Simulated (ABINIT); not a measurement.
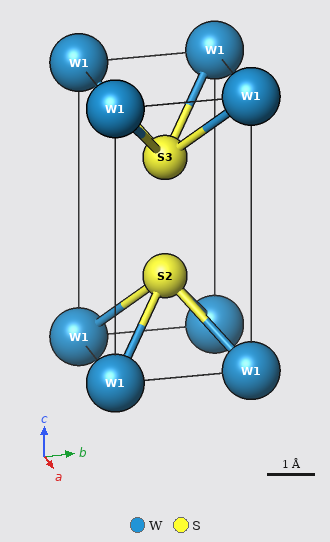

Figure 1. The structure as given in the input (ball-and-stick view of the cell of the calculation, seen at an oblique angle; atoms are numbered from 1 in the order of the input). An atom can appear more than once, as a periodic image.

# Single-point calculation, with input and output: WS2

WS2 (P4/mmm, 3 atoms in the cell), computed with Kohn-Sham DFT of a periodic cell, LDA-PZ, PseudoDojo NC SR LDA v0.4.1 standard, no spin polarisation (ABINIT 10.8.3).

The structure was made by swapping elements on the sites of another compound; it need not be a known phase.

Input
```
# Pseudopotentials
pp_dirpath "./"
pseudos "W.upf, S.upf"

# Structure
acell 3*1.0 Angstrom
rprim
     3.0506631800     0.0000000000     0.0000000000
     0.0000000000     3.0506631800     0.0000000000
     0.0000000000     0.0000000000     6.3241450900
ntypat 2
znucl 74 16
natom 3
typat 1 2 2
xred
     0.0000000000     0.0000000000     0.0000000000
     0.5000000000     0.5000000000     0.2843227100
     0.5000000000     0.5000000000     0.7156772900

# Plane-wave basis
ecut 816.341587 eV

# k points
kptopt 1
ngkpt 7 7 3
nshiftk 1
shiftk 0.0 0.0 0.0

# Exchange and correlation
ixc 2

# Bands and occupations
nband 17
occopt 3
tsmear 0.05 eV

# SCF cycle
nstep 100
tolvrs 1.0e-10

# Output
iomode 3
prtwf 0
prteig 0
prtebands 0
enunit 2
prtden 1
prtvha 1
prtvclmb 1
prtpot 1
prtelf 1
```

Run as:
```bash
abinit run.abi > log 2>&1
```

What the program printed
```
.Version 10.8.3 of ABINIT
 Symmetries : space group P4/m m m (#123); Bravais tP (primitive tetrag.)
================================================================================
 Values of the parameters that define the memory need of the present run
     intxc =       0    ionmov =       0      iscf =       7    lmnmax =       8
     lnmax =       8     mgfft =      60  mpssoang =       4    mqgrid =    3001
     natom =       3  nloc_mem =       1    nspden =       1   nspinor =       1
    nsppol =       1      nsym =      16    n1xccc =    2501    ntypat =       2
    occopt =       3   xclevel =       1
       mpw =        3135          nfft =       54000          nkpt =          20
================================================================================
================================================================================

--------------------------------------------------------------------------------
------------- Echo of variables that govern the present computation ------------
--------------------------------------------------------------------------------
 -outvars: echo values of preprocessed input variables --------
            acell      1.8897261259E+00  1.8897261259E+00  1.8897261259E+00 Bohr
              amu      1.83850000E+02  3.20660000E+01
             ecut      3.00000000E+01 Hartree
           enunit           2
              ixc           2
         kptrlatt        7    0    0      0    7    0      0    0    3
          kptrlen      3.58527066E+01
            natom           3
            nband          17
            ngfft          30      30      60
             nkpt          20
            nstep         100
             nsym          16
           ntypat           2
           occopt           3
        prtebands           0
           prteig           0
           prtelf           1
           prtpot           1
         prtvclmb           1
           prtvha           1
            prtwf           0
            rprim      3.0506631800E+00  0.0000000000E+00  0.0000000000E+00
                       0.0000000000E+00  3.0506631800E+00  0.0000000000E+00
                       0.0000000000E+00  0.0000000000E+00  6.3241450900E+00
          spgroup         123
           tolvrs      1.00000000E-10
           tsmear      1.83746611E-03 Hartree
            typat      1  2  2
           xangst      0.0000000000E+00  0.0000000000E+00  0.0000000000E+00
                       1.5253315900E+00  1.5253315900E+00  1.7980980704E+00
                       1.5253315900E+00  1.5253315900E+00  4.5260470196E+00
            xcart      0.0000000000E+00  0.0000000000E+00  0.0000000000E+00
                       2.8824589563E+00  2.8824589563E+00  3.3979129006E+00
                       2.8824589563E+00  2.8824589563E+00  8.5529893000E+00
             xred      0.0000000000E+00  0.0000000000E+00  0.0000000000E+00
                       5.0000000000E-01  5.0000000000E-01  2.8432271000E-01
                       5.0000000000E-01  5.0000000000E-01  7.1567729000E-01
            znucl       74.00000   16.00000

================================================================================

 chkinp: Checking input parameters for consistency.

================================================================================
== DATASET  1 ==================================================================

--- !DatasetInfo
iteration_state: {dtset: 1, }
dimensions: {natom: 3, nkpt: 20, mband: 17, nsppol: 1, nspinor: 1, nspden: 1, mpw: 3135, }
cutoff_energies: {ecut:  30.0, pawecutdg:  -1.0, }
electrons: {nelect:   2.60000000E+01, charge:   0.00000000E+00, occopt:   3.00000000E+00, tsmear:   1.83746611E-03, }
meta: {optdriver: 0, ionmov: 0, optcell: 0, iscf: 7, paral_kgb: 0, }
...

 Exchange-correlation functional for the present dataset will be:
  LDA: Perdew-Zunger-Ceperley-Alder - ixc=2
  J.P.Perdew and A.Zunger, PRB 23, 5048 (1981)

 Real(R)+Recip(G) space primitive vectors, cartesian coordinates (Bohr,Bohr^-1):
 R(1)=  5.7649179  0.0000000  0.0000000  G(1)=  0.1734630  0.0000000  0.0000000
 R(2)=  0.0000000  5.7649179  0.0000000  G(2)=  0.0000000  0.1734630  0.0000000
 R(3)=  0.0000000  0.0000000 11.9509022  G(3)=  0.0000000  0.0000000  0.0836757
 Unit cell volume ucvol=  3.9717961E+02 bohr^3
 Angles (23,13,12)=  9.00000000E+01  9.00000000E+01  9.00000000E+01 degrees

 getcut: wavevector=  0.0000  0.0000  0.0000  ngfft=  30  30  60
         ecut(hartree)=     30.000   => boxcut(ratio)=   2.03622

--- Pseudopotential description ------------------------------------------------
- pspini: atom type   1  psp file is ./W.upf
12 -1012 3 -1 1380                            pspcod,pspxc,lmax,lloc,mmax
     nproj     2     2     2     2

- pspini: atom type   2  psp file is ./S.upf
12 -1012 2 -1 1132                            pspcod,pspxc,lmax,lloc,mmax
     nproj     2     2     2     0

   7.42794390E+02                                ecore*ucvol(ha*bohr**3)
--------------------------------------------------------------------------------

================================================================================

--- !BeginCycle
iteration_state: {dtset: 1, }
solver: {iscf: 7, nstep: 100, nline: 4, wfoptalg: 0, }
tolerances: {tolvrs: 1.00E-10, }
...

     iter   Etot(hartree)      deltaE(h)  residm     vres2
 ETOT  1  -97.878774260594    -9.788E+01 8.621E-02 3.575E+02
 ETOT  2  -97.135191068577     7.436E-01 8.672E-02 7.194E+03
 ETOT  3  -97.994737792079    -8.595E-01 4.816E-03 1.719E+01
 ETOT  4  -97.996730793579    -1.993E-03 2.903E-03 3.770E+00
 ETOT  5  -97.997001614731    -2.708E-04 9.652E-04 1.004E-01
 ETOT  6  -97.997010834577    -9.220E-06 6.878E-04 1.467E-02
 ETOT  7  -97.997012226025    -1.391E-06 2.609E-04 1.908E-04
 ETOT  8  -97.997012246912    -2.089E-08 1.559E-04 6.989E-06
 ETOT  9  -97.997012247775    -8.634E-10 5.837E-05 2.717E-07
 ETOT 10  -97.997012247814    -3.855E-11 5.174E-05 9.586E-09
 ETOT 11  -97.997012247814     1.421E-13 1.442E-05 4.024E-11

 At SCF step   11       vres2   =  4.02E-11 < tolvrs=  1.00E-10 =>converged.

 Compute ELF
--------------------------------------------------------------------------------

 Compute kinetic energy density

 Compute gradient of the electron density
 Electron Localization Function (ELF) [min:0;max:1]
)     Maximum=    8.9849E-01  at reduced coord.    0.5000    0.5000    0.6000
)     Minimum=    1.2533E-08  at reduced coord.    0.5000    0.5000    0.2833
   Integrated=    1.5110E+02

--------------------------------------------------------------------------------
 End of ELF section

 Cartesian components of stress tensor (hartree/bohr^3)
  sigma(1 1)=  6.83521323E-04  sigma(3 2)=  0.00000000E+00
  sigma(2 2)=  6.83521323E-04  sigma(3 1)=  0.00000000E+00
  sigma(3 3)=  1.18654412E-03  sigma(2 1)=  0.00000000E+00

--- !ResultsGS
iteration_state: {dtset: 1, }
comment   : Summary of ground state results
lattice_vectors:
- [  5.7649179,   0.0000000,   0.0000000, ]
- [  0.0000000,   5.7649179,   0.0000000, ]
- [  0.0000000,   0.0000000,  11.9509022, ]
lattice_lengths: [   5.76492,    5.76492,   11.95090, ]
lattice_angles: [ 90.000,  90.000,  90.000, ] # degrees, (23, 13, 12)
lattice_volume:   3.9717961E+02
convergence: {deltae:  1.421E-13, res2:  4.024E-11, residm:  1.442E-05, diffor: null, }
etotal    :  -9.79970122E+01
entropy   :   0.00000000E+00
fermie    :   2.96522868E-01
cartesian_stress_tensor: # hartree/bohr^3
- [  6.83521323E-04,   0.00000000E+00,   0.00000000E+00, ]
- [  0.00000000E+00,   6.83521323E-04,   0.00000000E+00, ]
- [  0.00000000E+00,   0.00000000E+00,   1.18654412E-03, ]
pressure_GPa:  -2.5043E+01
xred      :
- [  0.0000E+00,   0.0000E+00,   0.0000E+00,  W]
- [  5.0000E-01,   5.0000E-01,   2.8432E-01,  S]
- [  5.0000E-01,   5.0000E-01,   7.1568E-01,  S]
cartesian_forces: # hartree/bohr
- [ -0.00000000E+00,  -0.00000000E+00,   4.62592927E-18, ]
- [ -0.00000000E+00,  -0.00000000E+00,  -8.94187825E-02, ]
- [ -0.00000000E+00,  -0.00000000E+00,   8.94187825E-02, ]
force_length_stats: {min:   4.62592927E-18, max:   8.94187825E-02, mean:   5.96125216E-02, }
...

 Integrated electronic density in atomic spheres:
 ------------------------------------------------
 Atom  Sphere_radius  Integrated_density
    1        2.00000         10.03519587
    2        2.00000          3.76403345
    3        2.00000          3.76403345
================================================================================

 ----iterations are completed or convergence reached----

 Mean square residual over all n,k,spin=   10.177E-08; max=  14.425E-06
 reduced coordinates (array xred) for    3 atoms
       0.000000000000      0.000000000000      0.000000000000
       0.500000000000      0.500000000000      0.284322710000
       0.500000000000      0.500000000000      0.715677290000
 rms dE/dt=  5.0376E-01; max dE/dt=  1.0686E+00; dE/dt below (all hartree)
    1       0.000000000000      0.000000000000      0.000000000000
    2       0.000000000000      0.000000000000      1.068635124065
    3       0.000000000000      0.000000000000     -1.068635124065

 cartesian coordinates (angstrom) at end:
    1      0.00000000000000     0.00000000000000     0.00000000000000
    2      1.52533159000000     1.52533159000000     1.79809807042199
    3      1.52533159000000     1.52533159000000     4.52604701957801

 cartesian forces (hartree/bohr) at end:
    1     -0.00000000000000    -0.00000000000000     0.00000000000000
    2     -0.00000000000000    -0.00000000000000    -0.08941878245900
    3     -0.00000000000000    -0.00000000000000     0.08941878245900
 frms,max,avg= 4.2152418E-02 8.9418782E-02   0.000E+00  0.000E+00  0.000E+00 h/b

 cartesian forces (eV/Angstrom) at end:
    1     -0.00000000000000    -0.00000000000000     0.00000000000000
    2     -0.00000000000000    -0.00000000000000    -4.59809866837604
    3     -0.00000000000000    -0.00000000000000     4.59809866837604
 frms,max,avg= 2.1675645E+00 4.5980987E+00   0.000E+00  0.000E+00  0.000E+00 e/A
 length scales=  1.889726125908  1.889726125908  1.889726125908 bohr
              =  1.000000000000  1.000000000000  1.000000000000 angstroms
 Fermi (or HOMO) energy (hartree) =   0.29652   Average Vxc (hartree)=  -0.41056
 Eigenvalues (hartree) for nkpt=  20  k points:
 kpt#   1, nband= 17, wtk=  0.00680, kpt=  0.0000  0.0000  0.0000 (reduced coord)
  -2.45766   -1.13802   -1.13089   -1.13089   -0.24177   -0.18408    0.02624    0.18370
   0.23922    0.24111    0.24111    0.26433    0.27686    0.27686    0.36223    0.40735
   0.41128
      occupation numbers for kpt#   1
   2.00000    2.00000    2.00000    2.00000    2.00000    2.00000    2.00000    2.00000
   2.00000    2.00000    2.00000    2.00000    1.99996    1.99996    0.00000    0.00000
   0.00000
 prteigrs : prtvol=0 or 1, do not print more k-points.

 Fermi (or HOMO) energy (eV) =   8.06880   Average Vxc (eV)= -11.17178
 Eigenvalues (   eV  ) for nkpt=  20  k points:
 kpt#   1, nband= 17, wtk=  0.00680, kpt=  0.0000  0.0000  0.0000 (reduced coord)
 -66.87621  -30.96701  -30.77305  -30.77305   -6.57885   -5.00911    0.71393    4.99885
   6.50946    6.56085    6.56085    7.19266    7.53369    7.53369    9.85679   11.08459
  11.19144
 prteigrs : prtvol=0 or 1, do not print more k-points.

--- !EnergyTerms
iteration_state     : {dtset: 1, }
comment             : Components of total free energy in Hartree
kinetic             :  2.75460211670289E+01
hartree             :  2.17266193246651E+01
xc                  : -2.25659875884231E+01
Ewald energy        : -6.28888004213949E+01
psp_core            :  1.87017250187752E+00
local_psp           : -7.93643745063602E+01
non_local_psp       :  1.56796515426662E+01
internal            : -9.79966979799405E+01
'-kT*entropy'       : -3.14267873157501E-04
total_energy        : -9.79970122478137E+01
total_energy_eV     : -2.66663455122739E+03
band_energy         : -9.90043224563781E+00
...

 Cartesian components of stress tensor (hartree/bohr^3)
  sigma(1 1)=  6.83521323E-04  sigma(3 2)=  0.00000000E+00
  sigma(2 2)=  6.83521323E-04  sigma(3 1)=  0.00000000E+00
  sigma(3 3)=  1.18654412E-03  sigma(2 1)=  0.00000000E+00

-Cartesian components of stress tensor (GPa)         [Pressure= -2.5043E+01 GPa]
- sigma(1 1)=  2.01098916E+01  sigma(3 2)=  0.00000000E+00
- sigma(2 2)=  2.01098916E+01  sigma(3 1)=  0.00000000E+00
- sigma(3 3)=  3.49093331E+01  sigma(2 1)=  0.00000000E+00

== END DATASET(S) ==============================================================
================================================================================

 -outvars: echo values of variables after computation  --------
            acell      1.8897261259E+00  1.8897261259E+00  1.8897261259E+00 Bohr
           etotal     -9.7997012248E+01
            fcart     -0.0000000000E+00 -0.0000000000E+00  4.6259292693E-18
                      -0.0000000000E+00 -0.0000000000E+00 -8.9418782459E-02
                      -0.0000000000E+00 -0.0000000000E+00  8.9418782459E-02
            rprim      3.0506631800E+00  0.0000000000E+00  0.0000000000E+00
                       0.0000000000E+00  3.0506631800E+00  0.0000000000E+00
                       0.0000000000E+00  0.0000000000E+00  6.3241450900E+00
           strten      6.8352132305E-04  6.8352132305E-04  1.1865441157E-03
                       0.0000000000E+00  0.0000000000E+00  0.0000000000E+00
           xangst      0.0000000000E+00  0.0000000000E+00  0.0000000000E+00
                       1.5253315900E+00  1.5253315900E+00  1.7980980704E+00
                       1.5253315900E+00  1.5253315900E+00  4.5260470196E+00
             xred      0.0000000000E+00  0.0000000000E+00  0.0000000000E+00
                       5.0000000000E-01  5.0000000000E-01  2.8432271000E-01
                       5.0000000000E-01  5.0000000000E-01  7.1567729000E-01
 Calculation completed.
```

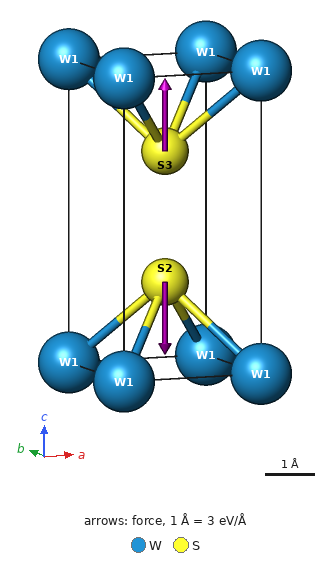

Figure 2. Forces on the atoms as pink arrows (ball-and-stick view of the cell of the calculation, seen slightly off an axis; atoms are numbered from 1 in the order of the input). The largest act on S2, S3 (4.60 eV/Å). The geometry is not a stationary point of this energy.

Key numbers

| quantity | value |
| --- | --- |
| outcome | converged |
| space group (tolerance 0.01 Å) | P4/mmm (123) |
| electrons treated | 26 |
| free energy | −2666.6346 eV |
| Fermi energy | 8.069 eV |
| gap on the k-point mesh | none (metallic) |
| pressure | −25.04 GPa |
| largest force (length of the vector) | 4.598 eV/Å |
| hardware | 1 thread of Arm Neoverse V1, 112 GiB of memory available, shared host |
| wall time | 41 s |
| peak memory | 0.08 GiB |

Spin–orbit coupling is left out, which matters for W. The cell is under a tension of 25 GPa at this level, so it is not at its equilibrium volume.
